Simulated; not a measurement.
# C₂H₇N: geometry at several levels

The task, for C₂H₇N: geometry at several levels.

Program: an electronic-structure code. Level of theory: the levels named in each step. These are calculated values, not measurements.

**Experimental background.**

From NIST CCCBDB Release 22 (SRD 101), experimental dipoles, for the gas of C2H7N: dipole moment 1.22 D.

The runs below are set against these values where they give the same quantity.

### 1 Starting point

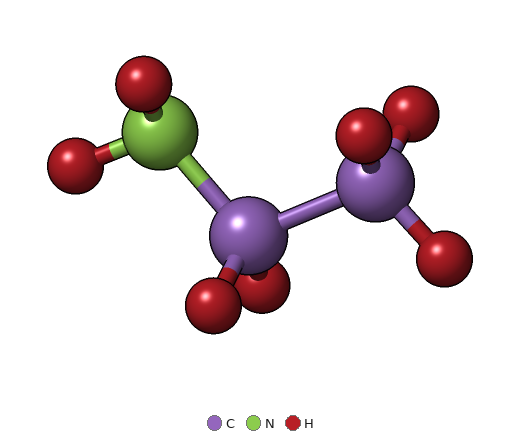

The starting structure, seen from a chosen angle (carbon purple, nitrogen green, hydrogen red).

Coordinates:

```xyz
10

C     1.2067    0.4488    0.0390
C     0.0754   -0.5633   -0.0881
N    -1.2076    0.1173   -0.0029
H     2.1686   -0.0390   -0.0965
H     1.0918    1.2246   -0.7129
H     1.1884    0.9156    1.0219
H     0.2027   -1.3476    0.6794
H     0.1232   -1.0459   -1.0685
H    -1.9703   -0.5441   -0.0991
H    -1.3016    0.5705    0.9005
```

### 2 A rough first relaxation, PBE-D4/def2-SVP

This run stands in another session on the same molecule. It ended at:

```xyz
10

C     1.2128    0.4464    0.0331
C     0.0635   -0.5517   -0.0855
N    -1.2264    0.1318   -0.0077
H     2.1974   -0.0507   -0.0832
H     1.1189    1.2384   -0.7375
H     1.2083    0.9443    1.0271
H     0.2124   -1.3640    0.6757
H     0.1226   -1.0573   -1.0752
H    -1.9932   -0.5463   -0.1020
H    -1.3390    0.5460    0.9281
```

### 3 Relaxation, r2SCAN-D4/def2-TZVPP

The input, input.yaml:

```yaml
crystal:
  periodic: [false, false, false]
  atoms:
    - { symbol: C, position_ang: [1.21277258, 0.44643948, 0.03310668] }
    - { symbol: C, position_ang: [0.06354298, -0.5517375, -0.08554327] }
    - { symbol: "N", position_ang: [-1.22638309, 0.13180072, -0.00765548] }
    - { symbol: H, position_ang: [2.19740062, -0.05067702, -0.08319155] }
    - { symbol: H, position_ang: [1.11894372, 1.23836346, -0.73750066] }
    - { symbol: H, position_ang: [1.20825943, 0.94433184, 1.02705228] }
    - { symbol: H, position_ang: [0.21243682, -1.36398789, 0.67572553] }
    - { symbol: H, position_ang: [0.12262391, -1.05734975, -1.07518876] }
    - { symbol: H, position_ang: [-1.99315781, -0.54628046, -0.10203603] }
    - { symbol: H, position_ang: [-1.33899915, 0.54601711, 0.92809127] }
basis:
  gaussian: { orbitals: def2-TZVPP }
hamiltonian:
  xc: r2scan
  dispersion: d4
relax:
  f_tol: 0.002
  max_steps: 150
```

Command:

```bash
$ dft run input.yaml --threads 4 --pin off --max-ram 10240MiB --backend cpu --events-out ev --progress --plain --runs-dir out
```

The program printed, shortened:

```text
Warning: RAYON_NUM_THREADS=4 ignored (pool sized by the plan → 4); use --threads N
[...]
Functional definition: r2SCAN
[...]
928 factors; their error is unknown
[...]
mean field -3677.34178701 eV, -135.1398180809 hartree, gradient 3.2e-5 eV, S^2 0.000000; 0 other end points of the search recorded, 0 dependent functions left out
[...]
reference -3677.34179778 eV, -135.1398184767 hartree; 13, 13 occupied and 178, 178 virtual orbitals, 928 factors
relax step   1: F+E_penalty+E_count = -3677.37178127 eV  Δ(F+E_penalty+E_count) = +0.000e0 eV  max|allowed force component| = 6.174e-1 eV/Å  Δτ_max = 0.0000 Å  (30 SCF iters, accepted)
[...]
relax step   5: F+E_penalty+E_count = -3677.41103682 eV  Δ(F+E_penalty+E_count) = -3.309e-5 eV  max|allowed force component| = 2.804e-3 eV/Å  Δτ_max = 0.0052 Å  (33 SCF iters, accepted)
[...]
relax step   6: F+E_penalty+E_count = -3677.41103790 eV  Δ(F+E_penalty+E_count) = -1.075e-6 eV  max|allowed force component| = 9.109e-4 eV/Å  Δτ_max = 0.0006 Å  (33 SCF iters, accepted)
928 factors; their error is unknown
[...]
mean field -3677.38103675 eV, -135.1412604821 hartree, gradient 1.8e-5 eV, S^2 0.000000; 1 other end points of the search recorded, 0 dependent functions left out
[...]
reference -3677.38104742 eV, -135.1412608743 hartree; 13, 13 occupied and 178, 178 virtual orbitals, 928 factors
Total energy: -3677.41104857 eV, -135.1423633963 hartree
Atom 0 at     1.205629     0.445015     0.034538 Å, force    -0.000277     0.000259    -0.000028 eV/Å
Atom 1 at     0.074054    -0.558730    -0.093447 Å, force    -0.000205     0.000170    -0.000211 eV/Å
Atom 2 at    -1.217789     0.125341    -0.000548 Å, force    -0.000911     0.000488     0.000867 eV/Å
Atom 3 at     2.177365    -0.042170    -0.065313 Å, force    -0.000190     0.000109     0.000056 eV/Å
Atom 4 at     1.118417     1.217145    -0.731580 Å, force     0.000482     0.000163     0.000110 eV/Å
Atom 5 at     1.179092     0.936498     1.011361 Å, force     0.000262    -0.000030    -0.000125 eV/Å
Atom 6 at     0.206661    -1.354167     0.657420 Å, force     0.000069    -0.000126     0.000038 eV/Å
Atom 7 at     0.122133    -1.041921    -1.073851 Å, force     0.000500    -0.000504     0.000073 eV/Å
Atom 8 at    -1.976259    -0.542152    -0.081028 Å, force    -0.000372     0.000094    -0.000042 eV/Å
Atom 9 at    -1.311863     0.552061     0.915308 Å, force     0.000642    -0.000624    -0.000737 eV/Å
Dipole moment:    -0.005086    -0.181902     0.188787 e Å
```

Wall time 10 s (4 threads of Intel Xeon Platinum 8375C at 2.90GHz (Ice Lake), shared host); peak memory 0.37 GiB.

The steps of the relaxation:

| step | E - E(step 1) (eV) | largest force component (eV/Å) |
| --- | --- | --- |
| 1 | 0.0000 | 0.6174 |
| 2 | -0.0350 | 0.2364 |
| 3 | -0.0391 | 0.0460 |
| 4 | -0.0392 | 0.0244 |
| 5 | -0.0393 | 0.0028 |
| 6 | -0.0393 | 0.0009 |

Step 1 is the start.

Before: Bond lengths: C1–C2 1.527 Å, C2–N3 1.462 Å, C1–H4 1.109 Å, C1–H5 1.109 Å, C1–H6 1.112 Å, C2–H7 1.123 Å, C2–H8 1.113 Å, N3–H9 1.028 Å, N3–H10 1.030 Å. Angles (14 of 15 angles, heavy atoms first): C1–C2–N3 110.8°, C1–C2–H7 108.7°, C1–C2–H8 109.0°, N3–C2–H7 114.8°, N3–C2–H8 107.9°, C2–C1–H4 111.5°, C2–C1–H5 110.4°, C2–C1–H6 111.1°, C2–N3–H9 110.2°, C2–N3–H10 109.5°, H7–C2–H8 105.5°, H4–C1–H5 108.8°, H4–C1–H6 107.3°, H5–C1–H6 107.5°.

After: Bond lengths: C1–C2 1.518 Å, C2–N3 1.465 Å, C1–H4 1.092 Å, C1–H5 1.091 Å, C1–H6 1.094 Å, C2–H7 1.102 Å, C2–H8 1.094 Å, N3–H9 1.014 Å, N3–H10 1.015 Å. Angles (14 of 15 angles, heavy atoms first): C1–C2–N3 110.1°, C1–C2–H7 109.3°, C1–C2–H8 109.6°, N3–C2–H7 113.6°, N3–C2–H8 107.6°, C2–C1–H4 111.1°, C2–C1–H5 110.4°, C2–C1–H6 110.8°, C2–N3–H9 110.3°, C2–N3–H10 109.6°, H7–C2–H8 106.7°, H4–C1–H5 108.8°, H4–C1–H6 107.7°, H5–C1–H6 107.9°.

### 4 Relaxation, B3LYP-D4/def2-TZVPP

input.yaml: that of step 3 with these lines changed.

```diff
@@ -16,3 +16,3 @@
 hamiltonian:
-  xc: r2scan
+  xc: { name: B3LYP }
   dispersion: d4
```

Command:

```bash
$ dft run input.yaml --threads 4 --pin off --max-ram 10240MiB --backend cpu --events-out ev --progress --plain --runs-dir out
```

The program printed, shortened:

```text
Warning: RAYON_NUM_THREADS=4 ignored (pool sized by the plan → 4); use --threads N
[...]
Functional definition: B3LYP
[...]
928 factors; their error is unknown
[...]
mean field -3679.92764928 eV, -135.2348467666 hartree, gradient 2.6e-5 eV, S^2 0.000000; 0 other end points of the search recorded, 0 dependent functions left out
[...]
reference -3679.92789291 eV, -135.2348557196 hartree; 13, 13 occupied and 178, 178 virtual orbitals, 928 factors
relax step   1: F+E_penalty+E_count = -3680.12071241 eV  Δ(F+E_penalty+E_count) = +0.000e0 eV  max|allowed force component| = 7.027e-1 eV/Å  Δτ_max = 0.0000 Å  (27 SCF iters, accepted)
[...]
relax step   6: F+E_penalty+E_count = -3680.16536219 eV  Δ(F+E_penalty+E_count) = -1.902e-5 eV  max|allowed force component| = 5.337e-3 eV/Å  Δτ_max = 0.0036 Å  (31 SCF iters, accepted)
[...]
Total energy: -3680.16560550 eV, -135.2435914962 hartree
Atom 0 at     1.210328     0.446823     0.033383 Å, force     0.000717     0.000102    -0.000896 eV/Å
Atom 1 at     0.074514    -0.557716    -0.089375 Å, force    -0.001496     0.001564     0.000486 eV/Å
Atom 2 at    -1.221234     0.119322     0.008727 Å, force     0.000965    -0.000980     0.001133 eV/Å
Atom 3 at     2.179117    -0.043685    -0.071067 Å, force     0.000358     0.000003     0.000301 eV/Å
Atom 4 at     1.124122     1.217785    -0.732601 Å, force    -0.000073     0.000010    -0.000008 eV/Å
Atom 5 at     1.192046     0.939059     1.008868 Å, force    -0.000397    -0.000150    -0.000094 eV/Å
Atom 6 at     0.210533    -1.351192     0.659579 Å, force     0.000035    -0.000481     0.000126 eV/Å
Atom 7 at     0.120446    -1.041353    -1.067841 Å, force     0.000006     0.000048     0.000176 eV/Å
Atom 8 at    -1.983016    -0.538776    -0.098115 Å, force    -0.000448     0.000257    -0.000582 eV/Å
Atom 9 at    -1.329415     0.546652     0.921301 Å, force     0.000333    -0.000373    -0.000643 eV/Å
Dipole moment:    -0.006812    -0.184351     0.183389 e Å
```

It took 9.9 s on 4 threads of Intel Xeon Platinum 8375C at 2.90GHz (Ice Lake), shared host; peak memory 0.37 GiB.

Relaxation path:

| step | E - E(step 1) (eV) | largest force component (eV/Å) |
| --- | --- | --- |
| 1 | 0.0000 | 0.7027 |
| 2 | -0.0394 | 0.2652 |
| 3 | -0.0445 | 0.0322 |
| 4 | -0.0446 | 0.0149 |
| 5 | -0.0446 | 0.0076 |
| 6 | -0.0447 | 0.0053 |
| 7 | -0.0447 | 0.0016 |

Step 1 is the start.

Before: Bond lengths: C1–C2 1.527 Å, C2–N3 1.462 Å, C1–H4 1.109 Å, C1–H5 1.109 Å, C1–H6 1.112 Å, C2–H7 1.123 Å, C2–H8 1.113 Å, N3–H9 1.028 Å, N3–H10 1.030 Å. Angles (14 of 15 angles, heavy atoms first): C1–C2–N3 110.8°, C1–C2–H7 108.7°, C1–C2–H8 109.0°, N3–C2–H7 114.8°, N3–C2–H8 107.9°, C2–C1–H4 111.5°, C2–C1–H5 110.4°, C2–C1–H6 111.1°, C2–N3–H9 110.2°, C2–N3–H10 109.5°, H7–C2–H8 105.5°, H4–C1–H5 108.8°, H4–C1–H6 107.3°, H5–C1–H6 107.5°.

After: Bond lengths: C1–C2 1.521 Å, C2–N3 1.465 Å, C1–H4 1.091 Å, C1–H5 1.090 Å, C1–H6 1.093 Å, C2–H7 1.100 Å, C2–H8 1.092 Å, N3–H9 1.012 Å, N3–H10 1.013 Å. Angles (14 of 15 angles, heavy atoms first): C1–C2–N3 110.5°, C1–C2–H7 109.2°, C1–C2–H8 109.5°, N3–C2–H7 113.4°, N3–C2–H8 107.6°, C2–C1–H4 111.0°, C2–C1–H5 110.6°, C2–C1–H6 110.9°, C2–N3–H9 111.0°, C2–N3–H10 110.5°, H7–C2–H8 106.6°, H4–C1–H5 108.7°, H4–C1–H6 107.6°, H5–C1–H6 107.9°.

### 5 The levels compared

```csv
level,C1–C2 (Å),C2–N3 (Å),rotational constants (MHz),dipole (D),CPU time
r2SCAN-D4/def2-TZVPP,1.5180,1.4647,"32669, 9001.3, 7885.6",1.26,37 s
B3LYP-D4/def2-TZVPP,1.5213,1.4653,"32825, 8936.6, 7841.5",1.25,35 s
```

Constants are for the commonest isotopes at the equilibrium geometry; times are CPU times of the relaxations.

### 6 Outcome

| quantity | value |
| --- | --- |
| C1–C2 at B3LYP-D4/def2-TZVPP | 1.521 Å |
| C2–N3 at B3LYP-D4/def2-TZVPP | 1.465 Å |

The C1–C2 distance spreads over 0.003 Å, from r2SCAN-D4/def2-TZVPP (shortest) to B3LYP-D4/def2-TZVPP. Measured dipole moment of C2H7N: 1.22 D (NIST CCCBDB Release 22 (SRD 101), experimental dipoles). This calculation gives 1.25 D (+2.4 %). That is B3LYP-D4/def2-TZVPP.
